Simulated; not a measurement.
# Neighbours in SrHfO₃, shell by shell

SrHfO₃ in the tetragonal space group P4/mbm, with a = 5.720 Å and c = 4.142 Å. This is the relaxed structure, by PBEsol.

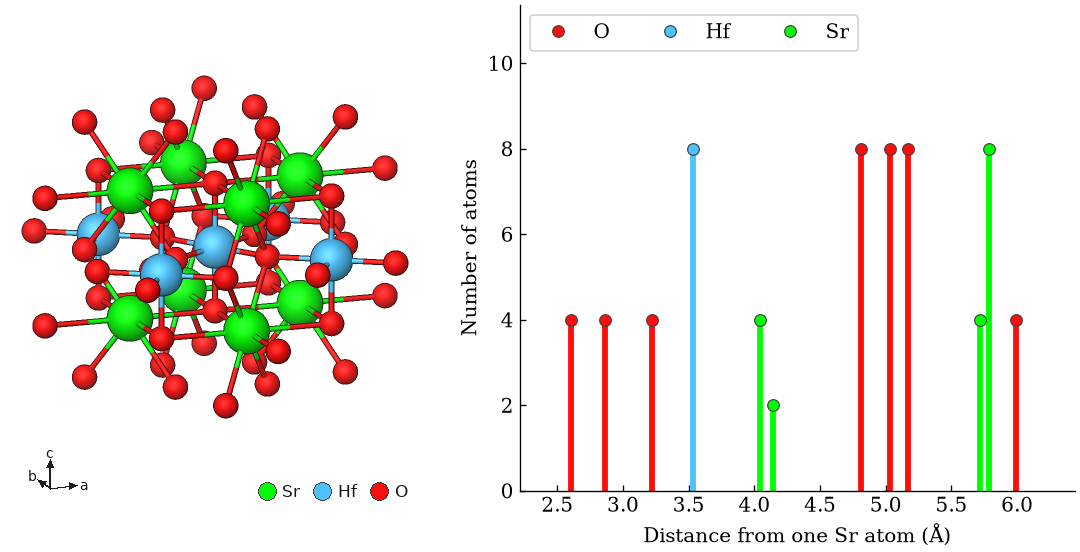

Counting outward from one Sr, the atoms come in shells: 4 O at 2.60 Å, 4 O at 2.86 Å, 4 O at 3.22 Å and 8 Hf at 3.53 Å. These are the distances at which a pair distribution function of the crystal peaks. The nearest other Sr atoms lie 4.04 Å away, 1.55 times as far as the first shell.

| distance (Å) | element | atoms |
| --- | --- | --- |
| 2.603 | O | 4 |
| 2.860 | O | 4 |
| 3.222 | O | 4 |
| 3.531 | Hf | 8 |
| 4.044 | Sr | 4 |
| 4.142 | Sr | 2 |
| 4.809 | O | 8 |
| 5.033 | O | 8 |
| 5.171 | O | 8 |
| 5.720 | Sr | 4 |
| 5.789 | Sr | 8 |
| 5.990 | O | 4 |

The structure is taken as given: this run doesn't tell whether it is the form that the compound takes at room conditions.

The run (cell relaxation, PBEsol, SrHfO3, 10 atoms, k-mesh 4×4×6, cutoff 600 eV) took 15 s on 4 threads of AMD EPYC 9R45 (Zen 5), shared host.
